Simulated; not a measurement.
# AlP and AlAs side by side

AlP and AlAs in one structure type (F4̄3m), both computed with LDA. They differ in one element alone, P and As, which stand in one column of the periodic table. Each panel has its zero at its own valence-band top.

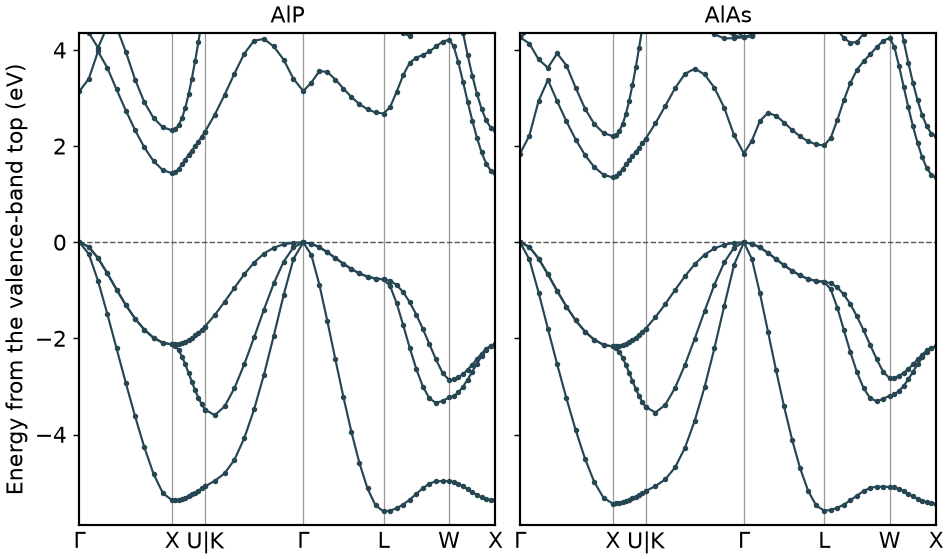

| compound | a (Å) | gap on the path (eV) | kind | valence top | conduction bottom |
| --- | --- | --- | --- | --- | --- |
| AlP | 5.45 | 1.44 | indirect | Γ | X |
| AlAs | 5.66 | 1.35 | indirect | Γ | X |

From AlP to AlAs the gap falls, from 1.44 to 1.35 eV. Both gaps are indirect on this path. Spin–orbit coupling is left out, which matters most for the heaviest of them.

Wall times of the underlying runs (SCF and bands, LDA, 2 atoms, k-mesh 8×8×8, cutoff 420 eV), all on 12 threads of Arm Neoverse V2, shared host:

| formula | wall time |
| --- | --- |
| AlP | 1.6 s |
| AlAs | 1.6 s |
